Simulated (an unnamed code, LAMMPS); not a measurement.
## Polycarbonate of ethylene with Li+ PF6- (capped chains of 4 units) at 300 K (104 atoms): a reference run and its variants

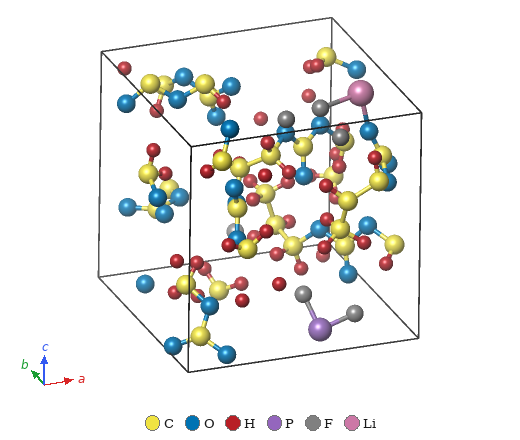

The cell (carbon yellow, oxygen blue, hydrogen red, phosphorus purple, fluorine grey, lithium pink). Bonds to atoms that aren't drawn are left out. Some periodic images of atoms are drawn too.

Density of this cell: 1.38 g/cm³. The cell holds 104 atoms: 28 C, 24 O, 44 H, 1 P, 6 F and 1 Li. Its edges and angles: a = 10.342 Å, b = 10.342 Å, c = 10.342 Å, α = 90.0°, β = 90.0°, γ = 90.0°. 2 polycarbonate of ethylene chains of 4 units with methyl end groups, 1 Li+, 1 PF6- placed at random, at 1.38 g/cm³; overlaps pushed apart, then 20 ps at 800 K with stiff harmonic cages for PF6 and BF4 with UFF radii; Joung-Cheatham ions (J. Phys. Chem. B 112, 9020 (2008)); MMFF94 bonds, angles, torsions, charges and radii (Halgren, J. Comput. Chem. 17, 490 (1996)) in harmonic and 12-6 forms; charges of ions scaled by 0.8. Snapshot after 30 ps at 300 K and fixed volume.

Geometry: as built.

Reference run: Kohn-Sham DFT, PBE+D3(BJ), PAW (set soft_2), plane waves (unnamed code), cutoff 420 eV, Γ point, fixed occupations.

```
r.m.s. force component                           : 0.8763 eV/Å
pressure                                         : 0.4745 GPa
gap (highest filled to lowest empty level) : 4.904 eV
SCF cycles                                       : 10
time                                             : 5.7 s on 8 threads of Intel Xeon Platinum 8488C (Sapphire Rapids), shared host
```

Variants, in no order:
A. JTH PAW set (1500 eV)
B. cutoff 500 eV
C. functional RPBE+D3(BJ)
D. cutoff 250 eV
E. functional r2SCAN+D3(BJ) (500 eV)

**Question.** Rank the variants by how far their forces lie from the reference's, least first.

B, A, C, E, D.

| variant | Δ force, r.m.s. (meV/Å) | share of r.m.s. force (%) |
| --- | --- | --- |
| B. cutoff 500 eV | 4.19 | 0.478 |
| A. JTH PAW set (1500 eV) | 32.0 | 3.65 |
| C. functional RPBE+D3(BJ) | 98.3 | 11.2 |
| E. functional r2SCAN+D3(BJ) (500 eV) | 209 | 23.8 |
| D. cutoff 250 eV | 353 | 40.3 |

[Logs are printed without paths, hosts, clocks, repeated set-up lines and the standing remarks that a program may print on its own settings, such as how far it seeks lower states.]

[Hosts, paths, dates, database ids (printed as entryN), source tags and the programs' standing remarks are cut or masked in the printed files.]

[The MMFF94 radii named for the starting cell were scaled by 0.96; in molecules described by MMFF94, hydrogen bound to N, O or S took a small fixed 12-6 site in their place.]
